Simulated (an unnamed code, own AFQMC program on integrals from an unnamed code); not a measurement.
# SiGeH3 (doublet): quantum Monte Carlo beside coupled cluster at scale of all distances = 1.475, cc-pVDZ, part 2 of 2

unnamed code, Gaussian basis, and an in-house AFQMC program on its integrals; all values are calculated; cc-pVDZ, frozen cores.

### Step 9. Phaseless AFQMC, single-determinant trial on UHF

It reads the integrals that the CCSD(T) run on this determinant wrote.

The run is started by

```bash
$ afqmc ham --method phaseless --trial hf --walkers 120 --populations 1 --least-time 40 --time-step 0.005 --steps-per-block 20 --equilibration-blocks 160 --max-blocks 600 --target-error 0.0024000000000000002 --factor-cut 1e-05 --start spin_pure --seed 2029 --taylor-order 6
```

Standard output:

```text
orbitals 41  electrons 6 5  factors 268 of 640
reference energy -2365.72062890 Eh
CCSD correlation -0.19976793 Eh in 23 cycles, weight of the determinant in the CISD state 0.6571
energy of the start -2365.743971 Eh
 block  time / (1/Eh)  mean weight  energy / Eh
     1     0.100  1.0004  -2365.766543
     2     0.200  1.0009  -2365.788142
     3     0.300  1.0014  -2365.805047
     4     0.400  1.0002  -2365.818450
     5     0.500  1.0010  -2365.828608
     6     0.600  1.0007  -2365.839625
     7     0.700  1.0010  -2365.850603
     8     0.800  1.0011  -2365.866199
     9     0.900  1.0005  -2365.878333
    10     1.000  1.0014  -2365.880215
    15     1.500  1.0001  -2365.897437
    29     2.900  0.9996  -2365.907727
    43     4.300  0.9992  -2365.933676
    57     5.700  1.0003  -2365.915372
    71     7.100  1.0009  -2365.918004
    85     8.500  1.0001  -2365.925081
    99     9.900  1.0010  -2365.948041
   113    11.300  0.9992  -2365.942368
   127    12.700  1.0002  -2365.925402
   141    14.100  1.0011  -2365.934280
   155    15.500  1.0005  -2365.955355
   169    16.900  1.0013  -2365.936845
   183    18.300  0.9996  -2365.938481
   197    19.700  1.0002  -2365.953268
   211    21.100  0.9989  -2365.923074
   225    22.500  1.0007  -2365.930609
   239    23.900  1.0027  -2365.905734
   253    25.300  1.0014  -2365.935417
   267    26.700  1.0005  -2365.946760
   281    28.100  0.9996  -2365.930671
   295    29.500  0.9989  -2365.943763
   309    30.900  1.0002  -2365.933950
   323    32.300  0.9993  -2365.932191
   337    33.700  1.0000  -2365.929828
   351    35.100  0.9987  -2365.937659
   365    36.500  0.9994  -2365.939251
   379    37.900  0.9963  -2365.924901
   393    39.300  1.0008  -2365.950601
   407    40.700  1.0029  -2365.965320
   421    42.100  0.9978  -2365.938350
   435    43.500  1.0026  -2365.910185
   449    44.900  0.9996  -2365.917161
   463    46.300  0.9986  -2365.911260
   477    47.700  0.9997  -2365.924025
   491    49.100  0.9987  -2365.926712
   505    50.500  0.9999  -2365.918989
   519    51.900  0.9996  -2365.942314
   533    53.300  1.0000  -2365.930455
   547    54.700  0.9996  -2365.924626
blocks merged  error / Eh  count
     1  0.000626  400
     2  0.000844  200
     4  0.001146  100
     8  0.001493  50
    16  0.001904  25
    32  0.002426  12
energy -2365.932588 +/- 0.001904 Eh
```

Energy -64380.3055 ± 0.0518 eV. The run doesn't count as converged. Caveats: constraint bias not in the error; error not settled; large difference. The error still grows with block length (0.0406 to 0.0660 eV), so the bar may be too small.

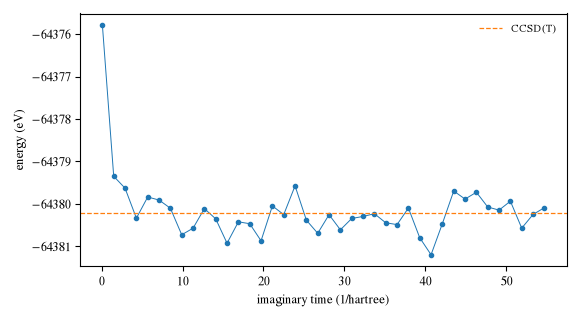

Block energies along the walk.

### Step 10. CCSD(T) on ROHF

File in.yaml:

```yaml
crystal:
  periodic: [false, false, false]
  atoms:
    - {symbol: Si, position_ang: [-0.008763, 0.000000, 2.496995]}
    - {symbol: Ge, position_ang: [-0.002162, 0.000000, -1.102355]}
    - {symbol: H, position_ang: [2.156040, -0.000046, 2.944657]}
    - {symbol: H, position_ang: [-0.877972, 1.776312, 3.461340]}
    - {symbol: H, position_ang: [-0.878047, -1.776274, 3.461340]}
basis:
  gaussian: {orbitals: cc-pVDZ}
magnetization: {spin_polarized: false, initial_magnetization: 1}
correlation: {method: ccsd_t, electrons: outside_noble_gas, hamiltonian_folder: ham}
```

The run is started by

```bash
$ dft run in.yaml --threads 1 --pin off --events-out ev --progress --plain --max-ram 1382MiB
```

Standard output:

```text
Functional definition: HF
  name "HF"
  cite "Fock, Z. Phys. 61, 126 (1930) doi:10.1007/BF01340294"
  parent pbe
  exchange = exact_x
  correlation = 0
640 factors; integrals over basis functions are off by at most 1.7e-3 eV
mean field evaluation 1: about -64368.2012 eV, gradient 1.5e1 eV
mean field evaluation 2: about -64368.2099 eV, gradient 1.5e1 eV
mean field evaluation 4: about -64372.2120 eV, gradient 4.7e0 eV
mean field evaluation 8: about -64373.3034 eV, gradient 8.5e-1 eV
mean field evaluation 16: about -64373.3507 eV, gradient 1.2e-4 eV
mean field evaluation 32: about -64373.3602 eV, gradient 2.3e-2 eV
mean field evaluation 64: about -64373.3507 eV, gradient 2.3e-2 eV
mean field evaluation 96: about -64373.3603 eV, gradient 1.3e-6 eV
mean field evaluation 128: about -64373.3598 eV, gradient 1.4e-1 eV
mean field evaluation 160: about -64373.3501 eV, gradient 2.3e-1 eV
mean field evaluation 192: about -64373.3603 eV, gradient 3.5e-3 eV
mean field evaluation 224: about -64372.0119 eV, gradient 4.0e-2 eV
mean field evaluation 256: about -64367.6229 eV, gradient 1.1e1 eV
mean field evaluation 288: about -64372.0061 eV, gradient 5.0e-1 eV
mean field evaluation 320: about -64372.3132 eV, gradient 1.4e-3 eV
mean field evaluation 352: about -64371.9903 eV, gradient 1.1e-1 eV
mean field evaluation 384: about -64369.8883 eV, gradient 8.5e-3 eV
mean field evaluation 416: about -64367.1098 eV, gradient 1.4e1 eV
mean field evaluation 448: about -64367.6208 eV, gradient 9.4e-3 eV
mean field evaluation 480: about -64366.0644 eV, gradient 9.4e0 eV
mean field evaluation 512: about -64373.3507 eV, gradient 4.3e-4 eV
mean field evaluation 544: about -64370.2166 eV, gradient 4.0e0 eV
mean field evaluation 576: about -64370.6076 eV, gradient 1.9e0 eV
mean field evaluation 608: about -64368.9481 eV, gradient 8.1e0 eV
mean field evaluation 640: about -64368.9501 eV, gradient 3.5e0 eV
mean field evaluation 672: about -64367.6176 eV, gradient 1.4e0 eV
mean field evaluation 704: about -64367.3587 eV, gradient 1.4e-2 eV
mean field evaluation 736: about -64366.4726 eV, gradient 1.0e1 eV
mean field evaluation 768: about -64367.6208 eV, gradient 2.9e-3 eV
mean field evaluation 800: about -64373.3603 eV, gradient 6.7e-4 eV
mean field evaluation 832: about -64372.3143 eV, gradient 5.6e-2 eV
mean field evaluation 864: about -64369.8729 eV, gradient 1.4e-1 eV
mean field evaluation 896: about -64369.9075 eV, gradient 3.9e-2 eV
mean field evaluation 928: about -64370.0143 eV, gradient 2.7e-1 eV
mean field evaluation 960: about -64365.8736 eV, gradient 2.0e1 eV
mean field evaluation 992: about -64370.8143 eV, gradient 1.6e1 eV
mean field evaluation 1024: about -64370.6574 eV, gradient 3.3e0 eV
mean field evaluation 1056: about -64369.8064 eV, gradient 4.5e0 eV
mean field evaluation 1088: about -64370.7408 eV, gradient 6.8e0 eV
mean field evaluation 1120: about -64369.8744 eV, gradient 8.9e-4 eV
mean field evaluation 1152: about -64370.0132 eV, gradient 1.6e-4 eV
mean field -64373.36030252 eV, -2365.6773572868 hartree, gradient 4.2e-10 eV, S^2 0.750000; 21 other end points of the search recorded, 0 dependent functions left out
mean field evaluation 1184: about -64374.5270 eV, gradient 4.1e-1 eV
mean field evaluation 1216: about -64374.2022 eV, gradient 1.5e0 eV
mean field evaluation 1248: about -64374.5377 eV, gradient 1.2e-2 eV
mean field evaluation 1280: about -64374.1982 eV, gradient 2.2e-1 eV
mean field evaluation 1312: about -64374.2457 eV, gradient 3.0e-2 eV
mean field evaluation 1344: about -64374.5281 eV, gradient 2.8e-2 eV
mean field evaluation 1376: about -64374.5362 eV, gradient 1.5e-2 eV
mean field evaluation 1408: about -64370.6155 eV, gradient 9.5e0 eV
mean field evaluation 1440: about -64371.9802 eV, gradient 3.4e0 eV
mean field evaluation 1472: about -64374.4844 eV, gradient 1.1e0 eV
determinant -64373.36030252 eV, -2365.6773572868 hartree, with singles and doubles -64379.91487451 eV, -2365.9182333647 hartree
determinant -64373.35073535 eV, -2365.6770056999 hartree, with singles and doubles -64379.90596719 eV, -2365.9179060267 hartree
determinant -64372.31316430 eV, -2365.6388756670 hartree, with singles and doubles -64378.68635133 eV, -2365.8730859705 hartree
determinant -64372.01197643 eV, -2365.6278072169 hartree, with singles and doubles -64378.41669479 eV, -2365.8631762753 hartree
determinant -64371.98758582 eV, -2365.6269108784 hartree, with singles and doubles -64378.38604253 eV, -2365.8620498258 hartree
determinant -64370.01316125 eV, -2365.5543521139 hartree, with singles and doubles -64376.53434068 eV, -2365.7940010378 hartree
determinant -64369.90749818 eV, -2365.5504690678 hartree, with singles and doubles -64376.73054027 eV, -2365.8012112398 hartree
determinant -64369.88828780 eV, -2365.5497630992 hartree, with singles and doubles -64376.77608864 eV, -2365.8028851114 hartree
determinant -64369.87436299 eV, -2365.5492513721 hartree, with singles and doubles -64376.78440091 eV, -2365.8031905817 hartree
determinant -64373.36030252 eV, -2365.6773572868 hartree, with singles and doubles -64379.92887317 eV, -2365.9187478057 hartree
determinant -64373.35073535 eV, -2365.6770056999 hartree, with singles and doubles -64379.91995826 eV, -2365.9184201891 hartree
unrestricted determinant -64374.53778312 eV, -2365.7206289009 hartree, S^2 2.2014
19 core orbitals not correlated: weight in the atoms' cores, before any rotation towards them, 1.000 or more for the frozen orbitals, at most 0.000 for the correlated occupied ones
reference -64373.36030252 eV, -2365.6773572868 hartree; 6, 5 occupied and 35, 36 virtual orbitals, 640 factors
second order -4.81783802 eV of doubles, -0.05905936 eV of singles
cycle   1  -6.56856980 eV  change    8.4e-7 eV  update   3.8e-6
perturbative correction -0.38327309 eV, -0.0140850263 hartree
Total energy: -64380.31214541 eV, -2365.9328328010 hartree
```

It took 1.8 min on 1 thread of AMD EPYC, shared host.

From the report: correlation -6.9518 eV; T1 0.057; largest double amplitude 0.22.

This run also writes the integrals to the folder ham.

### Step 11. Phaseless AFQMC, CISD trial on ROHF

It reads the integrals that the CCSD(T) run on this determinant wrote.

The run is started by

```bash
$ afqmc ham --method phaseless --trial cisd --walkers 60 --populations 1 --least-time 40 --time-step 0.005 --steps-per-block 50 --equilibration-blocks 40 --max-blocks 300 --target-error 0.0008 --factor-cut 1e-05 --start spin_pure --seed 6546 --release-times 0.24,0.51,0.99,1.62,2.4 --release-step 0.03 --release-every 4 --taylor-order 6
```

Standard output:

```text
orbitals 41  electrons 6 5  factors 268 of 640
reference energy -2365.67735729 Eh
CCSD correlation -0.24139018 Eh in 20 cycles, weight of the determinant in the CISD state 0.7177
energy of the start -2365.918741 Eh
 block  time / (1/Eh)  mean weight  energy / Eh
     1     0.250  0.9998  -2365.912937
     2     0.500  0.9998  -2365.911471
     3     0.750  0.9997  -2365.912782
     4     1.000  0.9991  -2365.915113
     5     1.250  1.0009  -2365.915506
     6     1.500  0.9994  -2365.918921
     7     1.750  1.0015  -2365.922907
     8     2.000  0.9992  -2365.924862
     9     2.250  0.9992  -2365.923002
    10     2.500  1.0000  -2365.923370
    15     3.750  0.9970  -2365.929036
    22     5.500  1.0015  -2365.939183
    29     7.250  1.0013  -2365.951342
    36     9.000  0.9983  -2365.945929
    43    10.750  0.9998  -2365.929206
    50    12.500  0.9978  -2365.937130
    57    14.250  1.0019  -2365.929885
    64    16.000  0.9986  -2365.933103
    71    17.750  0.9991  -2365.927361
    78    19.500  1.0007  -2365.933415
    85    21.250  1.0002  -2365.927160
    92    23.000  1.0005  -2365.928557
    99    24.750  0.9981  -2365.932178
   106    26.500  1.0006  -2365.928550
   113    28.250  0.9990  -2365.919834
   120    30.000  1.0007  -2365.921254
   127    31.750  1.0018  -2365.933903
   134    33.500  1.0012  -2365.935221
   141    35.250  0.9992  -2365.930811
   148    37.000  0.9996  -2365.936113
   155    38.750  1.0005  -2365.925640
   162    40.500  1.0007  -2365.933975
   169    42.250  1.0010  -2365.931467
   176    44.000  0.9985  -2365.945009
   183    45.750  0.9987  -2365.930938
   190    47.500  0.9996  -2365.955968
   197    49.250  1.0013  -2365.941840
   204    51.000  1.0027  -2365.936171
   211    52.750  0.9999  -2365.934992
   218    54.500  1.0005  -2365.925853
   225    56.250  0.9982  -2365.926800
   232    58.000  0.9997  -2365.929886
   239    59.750  1.0002  -2365.923285
   246    61.500  0.9985  -2365.930974
   253    63.250  1.0003  -2365.921735
   260    65.000  1.0000  -2365.930741
   267    66.750  0.9992  -2365.930165
   274    68.500  1.0000  -2365.936422
   281    70.250  1.0003  -2365.936768
   288    72.000  1.0001  -2365.929521
blocks merged  error / Eh  count
     1  0.000448  250
     2  0.000558  125
     4  0.000693  62
     8  0.000759  31
    16  0.000767  15
released: time / (1/Eh)  energy / Eh  error  mean overlap
  0.24  -2365.933434  0.000948  0.9965
  0.51  -2365.934749  0.001168  0.9837
  0.99  -2365.935198  0.001175  1.0042
  1.62  -2365.934015  0.001163  1.0298
  2.40  -2365.937450  0.001679  0.9742
energy -2365.931947 +/- 0.000759 Eh
```

Hardware: 1 thread of AMD EPYC, shared host.

Energy -64380.2880 ± 0.0207 eV. Caveats: constraint bias not in the error.

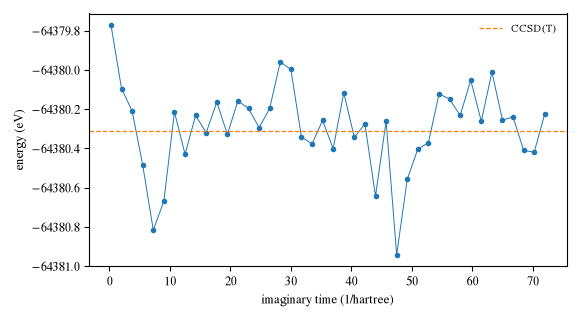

Block energies along the walk.

### Step 12. AFQMC on the ladder

On the UHF determinant, counted from CCSD(T) (a yardstick, not exact):

| level | energy (eV) | from CCSD(T) (meV) | statistical error (meV) |
| --- | --- | --- | --- |
| HF | -64374.5378 | +5673.1 |  |
| MP2 | -64377.9544 | +2256.5 |  |
| CCSD | -64379.9738 | +237.1 |  |
| CCSD(T) | -64380.2109 | 0.0 |  |
| Phaseless AFQMC, CISD trial, step 0.005, 60 walkers | -64380.3521 | -141.2 | 31.2 |

On the ROHF determinant, counted from CCSD(T) (a yardstick, not exact):

| level | energy (eV) | from CCSD(T) (meV) | statistical error (meV) |
| --- | --- | --- | --- |
| HF | -64373.3603 | +6951.8 |  |
| MP2 | -64378.2372 | +2074.9 |  |
| CCSD | -64379.9289 | +383.3 |  |
| CCSD(T) | -64380.3121 | 0.0 |  |
| Phaseless AFQMC, CISD trial, step 0.005, 60 walkers | -64380.2880 | +24.1 | 20.7 |

The functionals' totals stand on their own zeros and serve differences with other points: PBE -64423.055 eV; r2SCAN -64434.178 eV; PBE0 -64424.714 eV; B3LYP -64437.495 eV; B2PLYP -64420.143 eV.

### Step 13. Results

This closing draws on all 2 parts.

```
                                        quantity              value
 Phaseless AFQMC, CISD trial on UHF from CCSD(T)  -141.2 ± 31.2 meV
Phaseless AFQMC, CISD trial on ROHF from CCSD(T)   +24.1 ± 20.7 meV
```

On UHF the phaseless walk with the CISD trial lies -141.2 meV from CCSD(T), 5 times its error bar. On ROHF the phaseless walk with the CISD trial lies +24.1 meV from CCSD(T), within three error bars. Error bars are statistical and leave out the constraint, the time step and what remains of the start.
